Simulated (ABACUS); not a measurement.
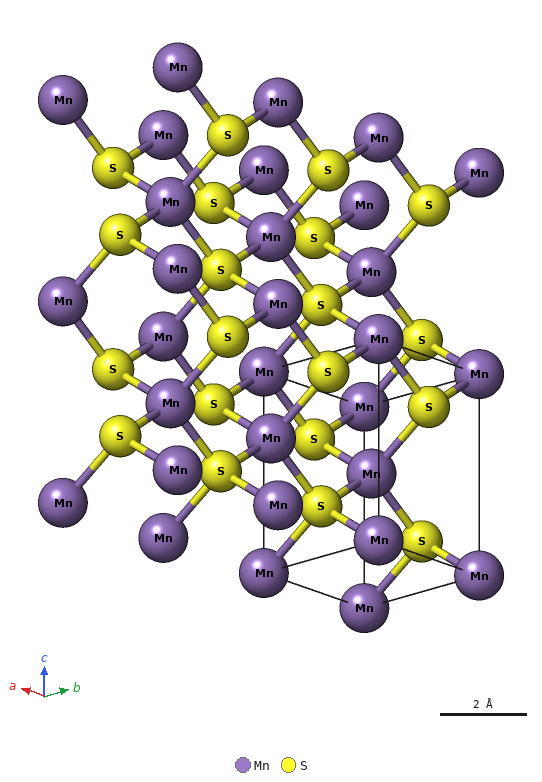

**Figure 1.** The starting structure (ball-and-stick view of the cell 2 times as large as that of the calculation, set on its symmetry axes, repeated 3 × 1 × 2, seen at an oblique angle). An atom can appear more than once, as a periodic image. Near neighbours in the periodic cell (some may lie outside the picture): Mn has 4 S at 2.14 to 2.19 Å; S has 4 Mn at 2.14 to 2.19 Å.

Geometry relaxation of MnS (part 1 of 3)

- system: MnS (2 atoms in the cell)
- method: Kohn-Sham DFT of a periodic cell, PBE, PseudoDojo NC SR 0.4.1 PBE standard, spin-polarised (ABACUS 3.10.1)

The structure derives from a Materials Project entry. It belongs to a series of runs on one base structure; here: strain_along_c = 0.03.

## Input
```
INPUT_PARAMETERS
suffix              MnS
calculation         relax
basis_type          pw
pseudo_dir          ./
symmetry            1
dft_functional      pbe
ecutwfc             97
pseudo_rcut         7
nspin               2
nbands              17
ks_solver           dav
smearing_method     fd
smearing_sigma      0.00367493
scf_thr             1e-08
scf_nmax            100
mixing_type         broyden
mixing_beta         0.4
cal_force           1
cal_stress          1
relax_nmax          60
force_thr_ev        0.02
relax_method        cg
out_stru            1
kpar                4
```

## File STRU
```
ATOMIC_SPECIES
Mn 54.9380 Mn.upf
S 32.0600 S.upf

LATTICE_CONSTANT
1.8897261246

LATTICE_VECTORS
0.0371019513 2.5105653704 2.4734634191
2.5105653704 0.0371019513 2.4734634191
2.5476673217 2.5476673217 0.0000000000

ATOMIC_POSITIONS
Direct

Mn
0.0
1
0.0000000000 0.0000000000 0.0000000000 1 1 1 mag 4

S
0.0
1
0.7500000000 0.7500000000 0.7500000000 1 1 1 mag 0
```

## File KPT
```
K_POINTS
0
Gamma
6 6 6 0 0 0
```

Machine: 4 threads of AMD EPYC (Zen 3), 189 GiB of memory available, shared host.

Launched with:
```bash
OMP_NUM_THREADS=1 mpirun -np 4 abacus > log
```

## What the program printed
```
ABACUS v3.10.1

               Atomic-orbital Based Ab-initio Computation at UStc

 ------------------------------------------------------------------------------------

 READING GENERAL INFORMATION
                           global_out_dir = OUT.MnS/
                           global_in_card = INPUT
                               pseudo_dir = ./
                              orbital_dir =
                                    DSIZE = 4
                                    GSIZE = 1

 READING UNITCELL INFORMATION
                                    ntype = 2
                  lattice constant (Bohr) = 1.88973
              lattice constant (Angstrom) = 1

 READING ATOM TYPE 1
                               atom label = Mn
                      L=0, number of zeta = 1
                      L=1, number of zeta = 1
                      L=2, number of zeta = 1
             number of atom for this type = 1
               magnetization of element 1 = 4

 READING ATOM TYPE 2
                               atom label = S
                      L=0, number of zeta = 1
                      L=1, number of zeta = 1
                      L=2, number of zeta = 1
             number of atom for this type = 1
               magnetization of element 2 = 0

                        TOTAL ATOM NUMBER = 2
DIRECT COORDINATES
    atom                   x                   y                   z     mag                  vx                  vy                  vz
taud_Mn1            0.0000000000        0.0000000000        0.0000000000  4.0000        0.0000000000        0.0000000000        0.0000000000
taud_S1            0.7500000000        0.7500000000        0.7500000000  0.0000        0.0000000000        0.0000000000        0.0000000000

                          Volume (Bohr^3) = 210.368
                             Volume (A^3) = 31.1733

 Lattice vectors: (Cartesian coordinate: in unit of a_0)
            +0.037102            +2.51057            +2.47346
             +2.51057           +0.037102            +2.47346
             +2.54767            +2.54767                  +0
 Reciprocal vectors: (Cartesian coordinate: in unit of 2 pi/a_0)
            -0.202146           +0.202146           +0.202146
            +0.202146           -0.202146           +0.202146
            +0.196258           +0.196258           -0.202146
 The esolver type has been set to : ksdft_pw

                PAO radial cut off (Bohr) = 7

 Read in pseudopotential file is Mn.upf
                     pseudopotential type = NC
          exchange-correlation functional = PBE
                 nonlocal core correction = 1
                        valence electrons = 15
                                     lmax = 2
                           number of zeta = 4
                     number of projectors = 6
                           L of projector = 0
                           L of projector = 0
                           L of projector = 1
                           L of projector = 1
                           L of projector = 2
                           L of projector = 2
                PAO radial cut off (Bohr) = 7

 Read in pseudopotential file is S.upf
                     pseudopotential type = NC
          exchange-correlation functional = PBE
                 nonlocal core correction = 1
                        valence electrons = 6
                                     lmax = 2
                           number of zeta = 2
                     number of projectors = 6
                           L of projector = 0
                           L of projector = 0
                           L of projector = 1
                           L of projector = 1
                           L of projector = 2
                           L of projector = 2
     initial pseudo atomic orbital number = 14
 The readin total magnetization is 4

 SETUP THE ELECTRONS NUMBER
            electron number of element Mn = 15
      total electron number of element Mn = 15
             electron number of element S = 6
       total electron number of element S = 6
            AUTOSET number of electrons:  = 21
                           occupied bands = 11
                                   NBANDS = 17
                                   NLOCAL = 18

%%%%%%%%%%%%%%%%%%%%%%%%%%%%%%%%%%%%%%%%%%%%%%%%%%%%%%%%%%%%%%%%%%%%%%%%%%%%%%%%%%%%%%%%%%%%%%%%%%%%%%%%%%
 Warning: the number of valence electrons in pseudopotential > 7 for Mn: [Ar] 3d5 4s2
 Pseudopotentials with additional electrons can yield (more) accurate outcomes, but may be less efficient.
 If you're confident that your chosen pseudopotential is appropriate, you can safely ignore this warning.
%%%%%%%%%%%%%%%%%%%%%%%%%%%%%%%%%%%%%%%%%%%%%%%%%%%%%%%%%%%%%%%%%%%%%%%%%%%%%%%%%%%%%%%%%%%%%%%%%%%%%%%%%%

 SETUP THE PLANE WAVE BASIS
 energy cutoff for charge/potential (unit:Ry) = 388
            fft grid for charge/potential = [ 45, 45, 45 ]
                        fft grid division = [ 1, 1, 1 ]
        big fft grid for charge/potential = [ 45, 45, 45 ]
                                     nbxx = 91125
                                     nrxx = 91125

 SETUP PLANE WAVES FOR CHARGE/POTENTIAL
                    number of plane waves = 27125
                         number of sticks = 1173

 PARALLEL PW FOR CHARGE/POTENTIAL
     PROC   COLUMNS(POT)             PW
        1           1173          27125
 --------------- sum -------------------
        1           1173          27125
                            number of |g| = 2510
                                  max |g| = 35.0965
                                  min |g| = 0

----------- Double Check Mixing Parameters Begin ------------
mixing_type: broyden
mixing_beta: 0.4
mixing_gg0: 1
mixing_gg0_min: 0.1
mixing_beta_mag: 1.6
mixing_gg0_mag: 0
mixing_ndim: 8
----------- Double Check Mixing Parameters End ------------

 LATTICE VECTORS: (CARTESIAN COORDINATE: IN UNIT OF A0)
            +0.037102            +2.51057            +2.47346
             +2.51057           +0.037102            +2.47346
             +2.54767            +2.54767                  +0
                       right hand lattice = 1
                                   NORM_A = 3.52453
                                   NORM_B = 3.52453
                                   NORM_C = 3.60295
                           ALPHA (DEGREE) = 59.2613
                           BETA  (DEGREE) = 59.2613
                           GAMMA (DEGREE) = 59.5027

 The lattice vectors have been changed (STRU_SIMPLE.cif)

(for optimal symmetric configuration:)
                             BRAVAIS TYPE = 9
                     BRAVAIS LATTICE NAME = 09. Orthorhombic I (body-centered)
                                    ibrav = 9
                                    IBRAV = 9
                                  BRAVAIS = BODY CENTERED ORTHORHOMBIC CELL
                       LATTICE CONSTANT A = 3.49801
                                B/A RATIO = 1.03
                                C/A RATIO = 1.41421
Original cell was already a primitive cell.
                        ROTATION MATRICES = 8
              PURE POINT GROUP OPERATIONS = 4
                   SPACE GROUP OPERATIONS = 4
                                       C2 = 1
                                       C3 = 0
                                       C4 = 0
                                       C6 = 0
                                       S1 = 2
                                       S3 = 0
                                       S4 = 0
                                       S6 = 0
                              POINT GROUP = C_2v
                                       C2 = 1
                                       C3 = 0
                                       C4 = 0
                                       C6 = 0
                                       S1 = 2
                                       S3 = 0
                                       S4 = 0
                                       S6 = 0
               POINT GROUP IN SPACE GROUP = C_2v

 SETUP K-POINTS
                                    nspin = 2
                   Input type of k points = Monkhorst-Pack(Gamma)
                                   nkstot = 216
                       right hand lattice = 1
(for reciprocal lattice: )
                             BRAVAIS TYPE = 10
                     BRAVAIS LATTICE NAME = 10. Orthorhombic F (face-centered)
                                    ibrav = 10
                       right hand lattice = 1
(for k-lattice: )
                             BRAVAIS TYPE = 10
                     BRAVAIS LATTICE NAME = 10. Orthorhombic F (face-centered)
                                    ibrav = 10
                       right hand lattice = 1
                        ROTATION MATRICES = 8
                               nkstot_ibz = 46
K-POINTS REDUCTION ACCORDING TO SYMMETRY
     IBZ    DIRECT_X    DIRECT_Y    DIRECT_Z  WEIGHT  ibz2bz
       1  0.00000000  0.00000000  0.00000000  0.0046       0
       2  0.16666667  0.00000000  0.00000000  0.0185       1
       3  0.33333333  0.00000000  0.00000000  0.0185       2
       4  0.50000000  0.00000000  0.00000000  0.0093       3
       5  0.16666667  0.16666667  0.00000000  0.0093       7
       6  0.33333333  0.16666667  0.00000000  0.0185       8
       7  0.50000000  0.16666667  0.00000000  0.0185       9
       8 -0.16666667  0.33333333  0.00000000  0.0185      10
       9 -0.16666667  0.16666667  0.00000000  0.0093      11
      10  0.33333333  0.33333333  0.00000000  0.0093      14
      11  0.50000000  0.33333333  0.00000000  0.0185      15
      12 -0.33333333  0.33333333  0.00000000  0.0093      16
      13  0.50000000  0.50000000  0.00000000  0.0046      21
      14  0.16666667  0.16666667  0.16666667  0.0185      36
      15  0.16666667  0.00000000  0.16666667  0.0185      37
      16  0.33333333  0.00000000  0.16666667  0.0370      38
      17  0.50000000  0.00000000  0.16666667  0.0370      39
      18  0.50000000  0.16666667  0.16666667  0.0370      40
      19  0.33333333  0.16666667  0.16666667  0.0370      41
      20  0.33333333  0.33333333  0.16666667  0.0185      50
      21  0.50000000  0.33333333  0.16666667  0.0370      51
      22 -0.16666667  0.50000000  0.16666667  0.0370      52
      23 -0.16666667  0.33333333  0.16666667  0.0185      53
      24  0.50000000  0.50000000  0.16666667  0.0185      57
      25  0.50000000  0.33333333 -0.16666667  0.0185      58
      26  0.33333333  0.33333333  0.33333333  0.0185      72
      27  0.33333333  0.16666667  0.33333333  0.0370      73
      28  0.33333333  0.00000000  0.33333333  0.0185      74
      29  0.50000000  0.00000000  0.33333333  0.0370      75
      30 -0.33333333  0.33333333  0.33333333  0.0370      76
[... 16 further k points ...]

                               nkstot now = 46
[... K-POINTS DIRECT COORDINATES: 46 rows ...]

           k-point number in this process = 12
       minimum distributed K point number = 11
[... stars of the k points ...]
                             nks(nspin=2) = 24
                          nkstot(nspin=2) = 92

[... K-POINTS CARTESIAN COORDINATES: 24 rows ...]

[... K-POINTS DIRECT COORDINATES: 24 rows ...]

 SETUP PLANE WAVES FOR WAVE FUNCTIONS
     energy cutoff for wavefunc (unit:Ry) = 97
              fft grid for wave functions = [ 45, 45, 45 ]
                    number of plane waves = 4063
                         number of sticks = 337

 PARALLEL PW FOR WAVE FUNCTIONS
     PROC   COLUMNS(POT)             PW
        1            337           4063
 --------------- sum -------------------
        1            337           4063

 SETUP NONLOCAL PSEUDOPOTENTIALS IN PLANE WAVE BASIS
 Mn non-local projectors:
 projector 1 L=0
 projector 2 L=0
 projector 3 L=1
 projector 4 L=1
 projector 5 L=2
 projector 6 L=2
 S non-local projectors:
 projector 1 L=0
 projector 2 L=0
 projector 3 L=1
 projector 4 L=1
 projector 5 L=2
 projector 6 L=2
      TOTAL NUMBER OF NONLOCAL PROJECTORS = 36

 Init Non-Local PseudoPotential table :
 Init Non-Local-Pseudopotential done.

                                     npwx = 3421

 Make real space PAO into reciprocal space.
       max mesh points in Pseudopotential = 701
     dq(describe PAO in reciprocal space) = 0.01
                                    max q = 1186

 number of pseudo atomic orbitals for Mn is 4
WARNING: norm of atomic wavefunction # 3 of atomic type Mn is 0.999955, renormalized
WARNING: norm of atomic wavefunction # 4 of atomic type Mn is 0.995637, renormalized

 number of pseudo atomic orbitals for S is 2
WARNING: norm of atomic wavefunction # 1 of atomic type S is 0.999996, renormalized
WARNING: norm of atomic wavefunction # 2 of atomic type S is 0.999693, renormalized
```
